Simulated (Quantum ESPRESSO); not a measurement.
## RbH: band edges, effective masses and transport

Wanted: the gap, valleys, effective masses and constant-relaxation-time transport of RbH.

Program: Quantum ESPRESSO 7.5. Level of theory: DFT LDA, scalar-relativistic, plane waves, PseudoDojo norm-conserving pseudopotentials. Results are calculated unless marked as measured.

The database entry behind the starting cell differs from later determinations by our own check (0.1 to 0.3 % short, probably kX units), so it need not match the best structure at ambient conditions.

### 1. Set-up

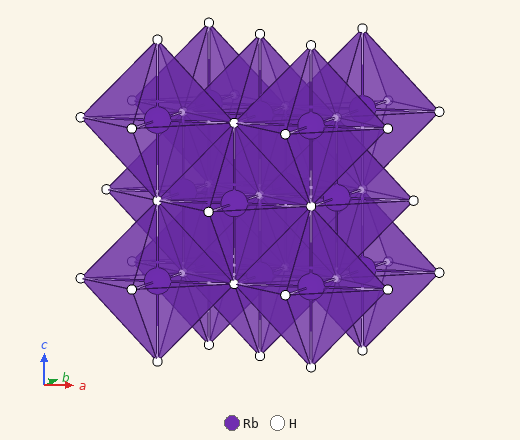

Start, viewed slightly off an axis; rubidium purple, hydrogen white. This picture shows the conventional cell, with its axes. Some periodic images of atoms are drawn too.

Coordinates:

```cif
data_structure
_symmetry_space_group_name_H-M 'P 1'
_symmetry_Int_Tables_number 1
_cell_length_a 4.2688
_cell_length_b 4.2688
_cell_length_c 4.2688
_cell_angle_alpha 60.000
_cell_angle_beta 60.000
_cell_angle_gamma 60.000
_cell_volume 55.01
loop_
_atom_site_label
_atom_site_type_symbol
_atom_site_fract_x
_atom_site_fract_y
_atom_site_fract_z
_atom_site_occupancy
Rb1 Rb 0.00000 0.00000 0.00000 1
H2 H 0.50000 0.50000 0.50000 1
```

### 2. A first look on a coarse mesh

A cheap first run: it tells metal from semiconductor and sets the mesh and the occupations of what follows.

File probe.in:

```
&CONTROL
  calculation = 'scf'
  prefix      = 'x'
  outdir      = './tmp'
  pseudo_dir  = './pseudo'
  tprnfor     = .true.
  tstress     = .true.
  verbosity   = 'high'
/
&SYSTEM
  ibrav       = 0
  nat         = 2
  ntyp        = 2
  ecutwfc     = 74.0
  occupations = 'smearing'
  smearing    = 'gaussian'
  degauss     = 0.01
/
&ELECTRONS
  conv_thr         = 1.0d-07
  mixing_beta      = 0.7
  electron_maxstep = 100
/
ATOMIC_SPECIES
 Rb     85.4678  Rb.upf
 H       1.0080  H.upf
CELL_PARAMETERS angstrom
     0.000000000    3.018500000    3.018500000
     3.018500000    0.000000000    3.018500000
     3.018500000    3.018500000    0.000000000
ATOMIC_POSITIONS crystal
 Rb     0.000000000   0.000000000   0.000000000
 H      0.500000000   0.500000000   0.500000000
K_POINTS automatic
 6 6 6 0 0 0
```

Run with:

```sh
$ OMP_NUM_THREADS=1 mpirun -n 4 pw.x -nk 4 -in probe.in > probe.out
```

Output:

```text
Program PWSCF v.7.5

     This program is part of the open-source Quantum ESPRESSO suite
     for quantum simulation of materials; please cite
         "P. Giannozzi et al., J. Phys.:Condens. Matter 21 395502 (2009);
         "P. Giannozzi et al., J. Phys.:Condens. Matter 29 465901 (2017);
         "P. Giannozzi et al., J. Chem. Phys. 152 154105 (2020);
     in publications or presentations arising from this work. More details at

     Message from routine setup:
     using ibrav=0 with symmetry is DISCOURAGED, use correct ibrav instead

     G-vector sticks info
     --------------------
     sticks:   dense  smooth     PW     G-vecs:    dense   smooth      PW
     Sum        1333    1333    379                31879    31879    5029

     Using Slab Decomposition

     bravais-lattice index     =            0
     lattice parameter (alat)  =       8.0669  a.u.
     unit-cell volume          =     371.1933 (a.u.)^3
     number of atoms/cell      =            2
     number of atomic types    =            2
     number of electrons       =        10.00
     number of Kohn-Sham states=            9
     kinetic-energy cutoff     =      74.0000  Ry
     charge density cutoff     =     296.0000  Ry
     scf convergence threshold =      1.0E-07
     mixing beta               =       0.7000
     number of iterations used =            8  plain     mixing
     Exchange-correlation= SLA  PW   NOGX NOGC
                           (   1   4   0   0   0   0   0)

     celldm(1)=   8.066870  celldm(2)=   0.000000  celldm(3)=   0.000000
     celldm(4)=   0.000000  celldm(5)=   0.000000  celldm(6)=   0.000000

     crystal axes: (cart. coord. in units of alat)
               a(1) = (   0.000000   0.707107   0.707107 )
               a(2) = (   0.707107   0.000000   0.707107 )
               a(3) = (   0.707107   0.707107   0.000000 )

     reciprocal axes: (cart. coord. in units 2 pi/alat)
               b(1) = ( -0.707107  0.707107  0.707107 )
               b(2) = (  0.707107 -0.707107  0.707107 )
               b(3) = (  0.707107  0.707107 -0.707107 )

     PseudoPot. # 1 for Rb read from file:
     ./pseudo/Rb.upf
     Pseudo is Norm-conserving + core correction, Zval =  9.0
     Using radial grid of 2226 points,  6 beta functions with:
                l(1) =   0
                l(2) =   0
                l(3) =   1
                l(4) =   1
                l(5) =   2
                l(6) =   2

     PseudoPot. # 2 for H  read from file:
     ./pseudo/H.upf
     Pseudo is Norm-conserving, Zval =  1.0
     Using radial grid of 1180 points,  3 beta functions with:
                l(1) =   0
                l(2) =   0
                l(3) =   1

     atomic species   valence    mass     pseudopotential
     Rb                9.00    85.46780     Rb( 1.00)
     H                 1.00     1.00800     H ( 1.00)

     48 Sym. Ops., with inversion, found

                                    s                        frac. trans.

      isym =  1     identity

 cryst.   s( 1) = (     1          0          0      )
                  (     0          1          0      )
                  (     0          0          1      )

 cart.    s( 1) = (  1.0000000 -0.0000000  0.0000000 )
                  ( -0.0000000  1.0000000  0.0000000 )
                  ( -0.0000000  0.0000000  1.0000000 )

      isym =  2     180 deg rotation - cart. axis [0,0,1]

 cryst.   s( 2) = (     0          1         -1      )
                  (     1          0         -1      )
                  (     0          0         -1      )

 cart.    s( 2) = ( -1.0000000  0.0000000  0.0000000 )
                  (  0.0000000 -1.0000000  0.0000000 )
                  (  0.0000000 -0.0000000  1.0000000 )

      isym =  3     180 deg rotation - cart. axis [0,1,0]

 cryst.   s( 3) = (     0         -1          1      )
                  (     0         -1          0      )
                  (     1         -1          0      )

 cart.    s( 3) = ( -1.0000000 -0.0000000 -0.0000000 )
                  (  0.0000000  1.0000000 -0.0000000 )
                  (  0.0000000  0.0000000 -1.0000000 )

      isym =  4     180 deg rotation - cart. axis [1,0,0]

 cryst.   s( 4) = (    -1          0          0      )
                  (    -1          0          1      )
                  (    -1          1          0      )

 cart.    s( 4) = (  1.0000000  0.0000000 -0.0000000 )
                  ( -0.0000000 -1.0000000 -0.0000000 )
                  ( -0.0000000 -0.0000000 -1.0000000 )

      isym =  5     180 deg rotation - cart. axis [1,1,0]

 cryst.   s( 5) = (    -1          0          1      )
[...]
cart.    s( 5) = ( -0.0000000  1.0000000 -0.0000000 )
[...]
isym =  6     180 deg rotation - cart. axis [1,-1,0]

 cryst.   s( 6) = (     0         -1          0      )
[...]
cart.    s( 6) = (  0.0000000 -1.0000000 -0.0000000 )
[...]
isym =  7      90 deg rotation - cart. axis [0,0,-1]

 cryst.   s( 7) = (     0          1          0      )
[...]
cart.    s( 7) = (  0.0000000  1.0000000  0.0000000 )
[...]
isym =  8      90 deg rotation - cart. axis [0,0,1]

 cryst.   s( 8) = (     1          0         -1      )
[...]
cart.    s( 8) = ( -0.0000000 -1.0000000  0.0000000 )
[...]
isym =  9     180 deg rotation - cart. axis [1,0,1]

 cryst.   s( 9) = (    -1          1          0      )
[...]
cart.    s( 9) = (  0.0000000  0.0000000  1.0000000 )
[...]
isym = 10     180 deg rotation - cart. axis [-1,0,1]

 cryst.   s(10) = (     0          0         -1      )
[...]
cart.    s(10) = ( -0.0000000  0.0000000 -1.0000000 )
[...]
isym = 11      90 deg rotation - cart. axis [0,1,0]

 cryst.   s(11) = (     0          0          1      )
[...]
cart.    s(11) = ( -0.0000000 -0.0000000  1.0000000 )
[...]
isym = 12      90 deg rotation - cart. axis [0,-1,0]

 cryst.   s(12) = (     1         -1          0      )
[...]
cart.    s(12) = (  0.0000000 -0.0000000 -1.0000000 )
[...]
isym = 13     180 deg rotation - cart. axis [0,1,1]

 cryst.   s(13) = (     1          0          0      )
[...]
cart.    s(13) = ( -1.0000000  0.0000000 -0.0000000 )
[...]
isym = 14     180 deg rotation - cart. axis [0,1,-1]

 cryst.   s(14) = (    -1          0          0      )
[...]
8.7091

     occupation numbers
     1.0000   1.0000   1.0000   1.0000   1.0000   0.0000   0.0000   0.0000
     0.0000

          k = 0.2357 0.2357-0.2357 (  3960 PWs)   bands (ev):

   -24.1069  -8.4210  -8.0655  -8.0655   1.3402   5.4581   8.2937   8.2937
     9.0014

     occupation numbers
     1.0000   1.0000   1.0000   1.0000   1.0000   0.0000   0.0000   0.0000
     0.0000

          k =-0.3536-0.3536 0.3536 (  3996 PWs)   bands (ev):

   -24.0971  -8.5419  -8.0799  -8.0799   1.9991   4.5346   8.0218   8.0218
     9.6833

     occupation numbers
     1.0000   1.0000   1.0000   1.0000   1.0000   0.0000   0.0000   0.0000
     0.0000

          k = 0.2357 0.0000-0.0000 (  3967 PWs)   bands (ev):

   -24.1233  -8.1575  -8.0645  -8.0645   0.4917   7.4080   7.6873   8.8389
     8.8389

     occupation numbers
     1.0000   1.0000   1.0000   1.0000   1.0000   0.0000   0.0000   0.0000
     0.0000

          k = 0.3536 0.1179-0.1179 (  3993 PWs)   bands (ev):

   -24.1071  -8.3431  -8.1020  -8.1001   1.1250   6.1450   7.2580   8.8143
     9.5603

     occupation numbers
     1.0000   1.0000   1.0000   1.0000   1.0000   0.0000   0.0000   0.0000
     0.0000

          k =-0.2357-0.4714 0.4714 (  3994 PWs)   bands (ev):

   -24.0940  -8.4835  -8.1542  -8.1079   1.7833   5.1125   7.3425   8.4296
    10.0870

     occupation numbers
     1.0000   1.0000   1.0000   1.0000   1.0000   0.0000   0.0000   0.0000
     0.0000

          k =-0.1179-0.3536 0.3536 (  3996 PWs)   bands (ev):

   -24.0972  -8.4478  -8.1714  -8.0804   1.6772   5.2977   7.1920   8.4165
    10.5127

     occupation numbers
     1.0000   1.0000   1.0000   1.0000   1.0000   0.0000   0.0000   0.0000
     0.0000

          k = 0.0000-0.2357 0.2357 (  3983 PWs)   bands (ev):

[...]
occupation numbers
[...]
k = 0.4714 0.0000-0.0000 (  3992 PWs)   bands (ev):

[...]
occupation numbers
[...]
k =-0.1179-0.5893 0.5893 (  3996 PWs)   bands (ev):

[...]
occupation numbers
[...]
k =-0.0000-0.4714 0.4714 (  4017 PWs)   bands (ev):

[...]
occupation numbers
[...]
k =-0.7071 0.0000 0.0000 (  3984 PWs)   bands (ev):

   -24.0846  -8.4706  -8.1902  -8.1902   1.2334   6.2325   7.0661  10.6642
    10.6642

     occupation numbers
     1.0000   1.0000   1.0000   1.0000   1.0000   0.0000   0.0000   0.0000
     0.0000

          k =-0.2357-0.4714 0.7071 (  3985 PWs)   bands (ev):

   -24.0941  -8.4004  -8.2139  -8.1248   1.5019   6.0186   6.6377   8.7604
    10.1833

     occupation numbers
     1.0000   1.0000   1.0000   1.0000   1.0000   0.0000   0.0000   0.0000
     0.0000

          k =-0.1179-0.3536 0.5893 (  3990 PWs)   bands (ev):

   -24.0876  -8.4098  -8.2719  -8.1539   1.6895   5.8120   6.8225   8.4692
    10.6725

     occupation numbers
     1.0000   1.0000   1.0000   1.0000   1.0000   0.0000   0.0000   0.0000
     0.0000

          k =-0.7071 0.2357 0.0000 (  4002 PWs)   bands (ev):

   -24.0845  -8.4026  -8.2625  -8.2058   1.4936   6.4036   6.8153   8.2967
    11.2238

     occupation numbers
     1.0000   1.0000   1.0000   1.0000   1.0000   0.0000   0.0000   0.0000
     0.0000

     the Fermi energy is     3.0641 ev

!    total energy              =     -55.39178303 Ry
     estimated scf accuracy    <       0.00000004 Ry
     smearing contrib. (-TS)   =      -0.00000000 Ry
     internal energy E=F+TS    =     -55.39178303 Ry

     The total energy is F=E-TS. E is the sum of the following terms:
     one-electron contribution =     -16.40255427 Ry
     hartree contribution      =      10.37234222 Ry
     xc contribution           =     -14.68728183 Ry
     ewald contribution        =     -34.67428915 Ry

     convergence has been achieved in   5 iterations

     Forces acting on atoms (cartesian axes, Ry/au):

     atom    1 type  1   force =    -0.00000000   -0.00000000    0.00000000
     atom    2 type  2   force =     0.00000000    0.00000000   -0.00000000
     The non-local contrib.  to forces
     atom    1 type  1   force =     0.00000000    0.00000000    0.00000000
     atom    2 type  2   force =    -0.00000000   -0.00000000    0.00000000
     The ionic contribution  to forces
     atom    1 type  1   force =     0.00000000    0.00000000    0.00000000
     atom    2 type  2   force =     0.00000000   -0.00000000    0.00000000
     The local contribution  to forces
     atom    1 type  1   force =     0.00000000   -0.00000000    0.00000000
     atom    2 type  2   force =    -0.00000000   -0.00000000   -0.00000000
     The core correction contribution to forces
     atom    1 type  1   force =     0.00000000    0.00000000    0.00000000
     atom    2 type  2   force =     0.00000000    0.00000000    0.00000000
     The Hubbard contrib.    to forces
     atom    1 type  1   force =     0.00000000    0.00000000    0.00000000
     atom    2 type  2   force =     0.00000000    0.00000000    0.00000000
     The SCF correction term to forces
     atom    1 type  1   force =     0.00000000   -0.00000000   -0.00000000
     atom    2 type  2   force =    -0.00000000   -0.00000000   -0.00000000

     Total force =     0.000000     Total SCF correction =     0.000000

     Computing stress (Cartesian axis) and pressure

          total   stress  (Ry/bohr**3)                   (kbar)     P=      -14.82
  -0.00010074  -0.00000000  -0.00000000          -14.82       -0.00       -0.00
  -0.00000000  -0.00010074  -0.00000000           -0.00      -14.82       -0.00
  -0.00000000  -0.00000000  -0.00010074           -0.00       -0.00      -14.82

     kinetic stress (kbar)   4101.45     -0.00     -0.00
                               -0.00   4101.45     -0.00
                               -0.00     -0.00   4101.45

     local   stress (kbar)    815.39     -0.00      0.00
                               -0.00    815.39      0.00
                                0.00      0.00    815.39

     nonloc. stress (kbar)   -326.39      0.00      0.00
                                0.00   -326.39      0.00
                                0.00      0.00   -326.39

     hartree stress (kbar)   1370.20      0.00     -0.00
                                0.00   1370.20     -0.00
                               -0.00     -0.00   1370.20

     exc-cor stress (kbar)   1340.25      0.00      0.00
                                0.00   1340.25      0.00
                                0.00      0.00   1340.25

     corecor stress (kbar)  -2735.20     -0.00     -0.00
                               -0.00  -2735.20     -0.00
                               -0.00     -0.00  -2735.20

     ewald   stress (kbar)  -4580.51      0.00      0.00
                                0.00  -4580.51      0.00
                                0.00      0.00  -4580.51

     hubbard stress (kbar)      0.00      0.00      0.00
                                0.00      0.00      0.00
                                0.00      0.00      0.00

     DFT-D   stress (kbar)      0.00      0.00      0.00
[...]
XDM     stress (kbar)      0.00      0.00      0.00
[...]
dft-nl  stress (kbar)      0.00      0.00      0.00
                                0.00      0.00      0.00
                                0.00      0.00      0.00

     TS-vdW  stress (kbar)      0.00      0.00      0.00
                                0.00      0.00      0.00
                                0.00      0.00      0.00

     MDB     stress (kbar)      0.00      0.00      0.00
                                0.00      0.00      0.00
                                0.00      0.00      0.00

     3D-RISM stress (kbar)      0.00      0.00      0.00
                                0.00      0.00      0.00
                                0.00      0.00      0.00

     Writing all to output data dir ./tmp/x.save/ :
     XML data file, charge density, pseudopotentials, collected wavefunctions

   JOB DONE.
```

Wall time 2.6 s (4 MPI ranks of Arm Neoverse V1, shared host); peak memory 0.08 GiB; 10 s of CPU time.

This step gave:

```yaml
free_energy: -753.6436 eV
energy_per_atom: -376.8218 eV
volume_per_atom: 27.50 Å³
pressure: -1.482 GPa
gap_on_the_ground_state_mesh: 2.535 eV
```

The cell starts stretched (-1.5 GPa), and the mesh shows a gap of 2.54 eV.

(Continued in part 2 of 5.)

[Launcher and loader lines and one remark on files are left out of these logs.]

[Logs are printed without paths, hosts, clocks, repeated set-up lines and the standing remarks that a program may print on its own settings, such as how far it seeks lower states.]

[Hosts, paths, dates, database ids (printed as entryN), source tags and the programs' standing remarks are cut or masked in the printed files.]
